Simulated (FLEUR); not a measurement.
**Energy mapping worked by hand: EuS**

Aim: get Heisenberg couplings of EuS from the energies of collinear orders, with pencil and paper, and test them on an order left out of the fit.

Main program and level: FLEUR MaX-R8.1; PBEsol with U = 6.7 eV, J = 0.7 eV on Eu f; all-electron FLAPW, Dirac cores, scalar-relativistic bands.

The database entry behind the starting cell differs from later determinations by our own check (0.1 to 0.3 % short, probably kX units), so it need not match the best structure at ambient conditions.

## 1. The starting structure

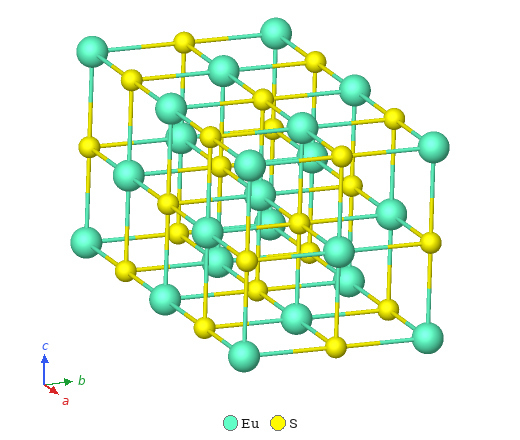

Start, viewed slightly off an axis; europium green, sulfur yellow. 2×1×1 cells are drawn. This picture shows the conventional cell, with its axes. Some periodic images of atoms are drawn too.

As a file:

```
Eu S
1.0
     0.00000    2.97850    2.97850
     2.97850    0.00000    2.97850
     2.97850    2.97850    0.00000
Eu S
1 1
Direct
  0.00000 0.00000 0.00000
  0.50000 0.50000 0.50000
```

## 2. The parallel order

All energies count from this run. The U counters the self-interaction that shrinks the moments of a localised shell.

The file n_mmp_mat seeds the f occupations with whole cubic orbitals by Hund's first rule, so that the U acts from the first pass. inpgen writes inp.xml from crystal.txt; cutoffs, mixing, functional, smearing and local orbitals are then set in the file. The k list default-1 (kpts.xml, not shown) is a Γ-centred 6×6×6 mesh; where the ranks do not divide the number of points, some are split in two of half the weight.

inp.xml reads:

```
<?xml version="1.0" encoding="UTF-8" standalone="no"?>
<fleurInput fleurInputVersion="0.39">
   <comment>
      EuS
   </comment>
   <calculationSetup>
      <cutoffs Kmax="3.6" Gmax="10.8" GmaxXC="10.8" numbands="0"/>
      <scfLoop itmax="130" minDistance="0.0001" maxIterBroyd="15" imix="Anderson" alpha="0.05" precondParam="0.0" spinf="2.0" sdNocoIR="T"/>
      <coreElectrons ctail="T" frcor="F" kcrel="0" coretail_lmax="0"/>
      <xcFunctional name="PBEs" relativisticCorrections="F"/>
      <magnetism jspins="2"/>
      <soc l_soc="F" theta="0.0" phi="0.0" spav="F"/>
      <expertModes spex="0" secvar="F"/>
      <geometryOptimization l_f="F" forcealpha="1.0" forcemix="BFGS" epsdisp="0.00001" epsforce="0.00001"/>
      <ldaU l_linMix="F" mixParam="0.05" spinf="1.0"/>
   </calculationSetup>
   <cell>
      <bzIntegration valenceElectrons="23.0" mode="hist" fermiSmearingEnergy="0.00110248">
         <kPointListSelection listName="default-1"/>
         <xi:include xmlns:xi="http://www.w3.org/2001/XInclude" href="kpts.xml"> </xi:include>
      </bzIntegration>
      <xi:include xmlns:xi="http://www.w3.org/2001/XInclude" href="sym.xml"> </xi:include>
      <bulkLattice scale="1.0">
         <bravaisMatrix>
            <row-1>    0.0000000000000000     5.6285492621210995     5.6285492621210995</row-1>
            <row-2>    5.6285492621210995     0.0000000000000000     5.6285492621210995</row-2>
            <row-3>    5.6285492621210995     5.6285492621210995     0.0000000000000000</row-3>
         </bravaisMatrix>
      </bulkLattice>
   </cell>
   <atomSpecies>
      <species name="Europium (7.000" element="Eu" atomicNumber="63">
         <mtSphere radius="2.8" gridPoints="925" logIncrement="0.014"/>
         <atomicCutoffs lmax="10" lnonsphr="8"/>
         <electronConfig flipSpins="F">
            <coreConfig>(1s1/2) (2s1/2) (2p1/2) (2p3/2) (3s1/2) (3p1/2) (3p3/2) (4s1/2) (3d3/2) (3d5/2) (4p1/2) (4p3/2) (4d3/2) (4d5/2)</coreConfig>
            <valenceConfig>(5s1/2) (5p1/2) (5p3/2) (6s1/2) (4f5/2) (4f7/2)</valenceConfig>
            <stateOccupation state="(4f5/2)" spinUp="3.0" spinDown="0.0"/>
            <stateOccupation state="(4f7/2)" spinUp="4.0" spinDown="0.0"/>
         </electronConfig>
         <energyParameters s="6" p="6" d="5" f="4"/>
         <ldaU l="3" U="6.7" J="0.7" l_amf="F"/>
         <lo type="SCLO" l="0" n="5" eDeriv="0"/>
         <lo type="SCLO" l="1" n="5" eDeriv="0"/>
      </species>
      <species name="Sulfur (S)" element="S" atomicNumber="16">
         <mtSphere radius="2.17" gridPoints="717" logIncrement="0.016"/>
         <atomicCutoffs lmax="8" lnonsphr="6"/>
         <electronConfig flipSpins="F">
            <coreConfig>(1s1/2) (2s1/2) (2p1/2) (2p3/2)</coreConfig>
            <valenceConfig>(3s1/2) (3p1/2) (3p3/2)</valenceConfig>
            <stateOccupation state="(3p1/2)" spinUp="0.666667" spinDown="0.666667"/>
            <stateOccupation state="(3p3/2)" spinUp="1.333333" spinDown="1.333333"/>
         </electronConfig>
         <energyParameters s="3" p="3" d="3" f="4"/>
      </species>
   </atomSpecies>
   <atomGroups>
      <atomGroup species="Europium (7.000">
         <relPos label="                   1">.0000000000 .0000000000 .0000000000</relPos>
         <force calculate="T" relaxXYZ="TTT"/>
      </atomGroup>
      <atomGroup species="Sulfur (S)">
         <relPos label="                   2">1.000/2.000 1.000/2.000 1.000/2.000</relPos>
         <force calculate="T" relaxXYZ="TTT"/>
      </atomGroup>
   </atomGroups>
   <output dos="F" band="F" slice="F">
      <bandDOS minEnergy="-.5*Htr" maxEnergy="0.5*Htr" sigma="0.015" storeEVData="T"/>
      <plotting iplot="0" polar="F">
         <plot TwoD="T" vec1="  1.0  0.0  0.0" vec2="  0.0  1.0  0.0" vec3="  0.0  0.0  1.0" zero="  0.0  0.0  0.0" file="plot"/>
      </plotting>
      <moessbauerParams electricFieldGradient="F" isomerShift="F" coreHyperfine="F" valenceHyperfine="F"/>
   </output>
</fleurInput>
```

crystal.txt reads:

```
EuS
&input film=F cartesian=F /
0.00000000000  2.97850000000  2.97850000000
2.97850000000  0.00000000000  2.97850000000
2.97850000000  2.97850000000  0.00000000000
1.8897261246
1.0 1.0 1.0

2
63 0.00000000000  0.00000000000  0.00000000000 : 7.000
16 0.50000000000  0.50000000000  0.50000000000

&kpt div1=6 div2=6 div3=6 gamma=T /
```

Started as:

```sh
$ OMP_NUM_THREADS=1 inpgen -f crystal.txt > inpgen.log  # inp.xml is then edited as shown
$ OMP_NUM_THREADS=1 mpirun -n 4 fleur_MPI > fleur.log
```

Output:

```text
Welcome to FLEUR        (www.flapw.de)
      MaX-Release 8.1          (www.max-centre.eu)

 ========== k-point set info ==========
 Selected k-point list: default-1
 k-point list type: mesh
 6 x 6 x 6
 Number of k points: 16

 [... set-up left out ...]
 Iteration:     1   Distance:       6.39253188 me/bohr^3
 Iteration:     2   Distance:       5.66182478 me/bohr^3
 Iteration:     3   Distance:       2.83854581 me/bohr^3
 Iteration:     4   Distance:       2.13560574 me/bohr^3
 Iteration:     5   Distance:       1.44007685 me/bohr^3
[...]
[... left out ...]
            <freeEnergy value="-11247.4408123993"/>
            <extrapolationTo0K value="-11247.4408123993"/>
         </totalEnergy>
         [... left out ...]
         <ldaUDensityMatrixConvergence>
            <distance spin="1" distance="0.000000"/>
            <distance spin="2" distance="0.000000"/>
         </ldaUDensityMatrixConvergence>
         <densityConvergence units="me/bohr^3">
            <chargeDensity spin="1" distance="0.0000160547"/>
            <chargeDensity spin="2" distance="0.0000125494"/>
            <overallChargeDensity distance="0.0000259490"/>
            <spinDensity distance="0.0000125349"/>
         </densityConvergence>
      </iteration>
```

Elapsed: 10 s, on 4 MPI ranks of Intel Xeon 6975P-C (Granite Rapids), shared host; peak memory 0.28 GiB.

Spin moment in the muffin-tin sphere by atom:

```
atom  spin moment in the muffin-tin sphere (μB)
 Eu1                                       6.94
  S2                                      -0.06
```

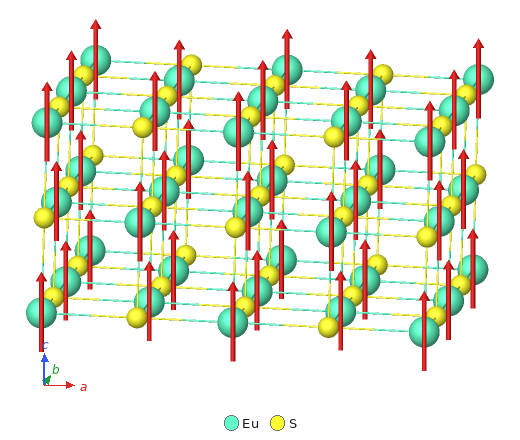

Spin moment in the muffin-tin sphere as arrows, the longest 6.94 μB. Up and down stand for the sign. Arrows give size and sign along the axis of quantisation, drawn up and down the page. 2×2×1 conventional cells are drawn. Some periodic images of atoms are drawn too.

This step gave:

- free energy: -306058.4562 eV
- program's band gap on this mesh (in a metal only a level spacing): 0.5725 eV
- magnetization: 7 μB
- final state: ferromagnetic, with opposed induced moments

After 15 cycles the largest moment stands at 6.94 μB.

## 3. The orders used for the fit

The other orders were run with the same settings, on meshes that hold the same points. Free energies are divided by the number of Eu atoms; q is in fractions of the reciprocal vectors of the first run's cell.

```
              order  atoms   mesh  free energy (eV)     eV per Eu  largest moment (μB)
                F +      2  6×6×6      -306058.4562  -306058.4562                 6.94
AF q=(0,1/2,1/2) +-      4  6×3×6      -612116.9000  -306058.4500                 6.93
```

## 4. Counting neighbours

With E = −Σ J e_i·e_j over ordered pairs of unit vectors, turning a neighbour from parallel to opposed costs 2J a Eu atom. So an order lies 2 Σ n J over the parallel one, n being the opposed neighbours in each shell.

```
shell  distance (Å)  neighbours  opposed in AF q=(0,1/2,1/2) +-  opposed in AF q=(0,0,1/2) +-
   J1          4.21          12                               8                             6
   J2          5.96           6                               0                             6
```

Only J1 is kept.

## 5. Solving

```
2 × 8 × J1 = +6.2 meV    (AF q=(0,1/2,1/2) +-)
J1 = +0.39 meV
```

## 6. The test

The couplings now give the orders that were left out:

```
2 × 6 × (+0.39) = +4.7 meV    (AF q=(0,0,1/2) +-)
```

The runs themselves:

```
            order  atoms   mesh  free energy (eV)     eV per Eu  largest moment (μB)  over the parallel order (meV)  foretold (meV)
AF q=(0,0,1/2) +-      4  6×6×3      -612116.9074  -306058.4537                 6.94                           +2.5            +4.7
```

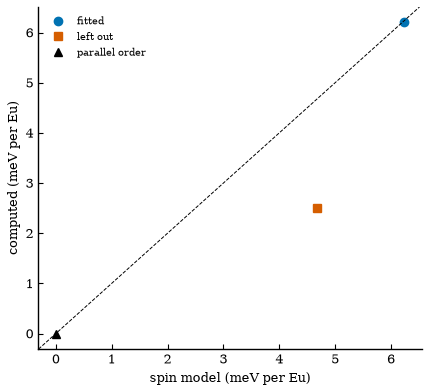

Computed energies of the orders against the model; the dashed line marks agreement.

## 7. One more shell

One try is to add the next shell, though changing moments can also cause the miss. Both differences then fix both couplings, and no order is left for a test.

```
2 × 8 × J1 = +6.2 meV    (AF q=(0,1/2,1/2) +-)
2 × 6 × J1 + 2 × 6 × J2 = +2.5 meV    (AF q=(0,0,1/2) +-)
J1 = +0.39 meV
J2 = -0.18 meV
```

## 8. Summary of results

- effective coupling of the reversed pairs, counted on J1 (Eu–Eu at 4.21 Å): 0.39 meV
- largest miss on the orders left out: 2.2 meV
- J1 with two shells: 0.39 meV
- J2 with two shells: -0.18 meV

What this shows: The model misses the order left out by 2.2 meV, 35 % of the largest distance from the parallel order, so it fails: these couplings alone don't describe the crystal. With the next shell added the couplings are J1 = +0.39 and J2 = -0.18 meV, untested. The largest moments of the orders differ by 0.15 % of the greatest. One difference fixes one number: it sums all reversed shells and need not be the coupling of the nearest one, even in sign. The f shell is half filled, so the spin-only picture is fair.

[Logs and program files are shortened in this print: banners, set-up blocks, solver, clock and traceback lines can be left out without a mark of their own.]

[Logs are printed without paths, hosts, clocks, repeated set-up lines and the standing remarks that a program may print on its own settings, such as how far it seeks lower states.]

[Hosts, paths, dates, database ids (printed as entryN), source tags and the programs' standing remarks are cut or masked in the printed files.]

[Where a cell is said to come from a database of computed structures, the database is the Materials Project.]
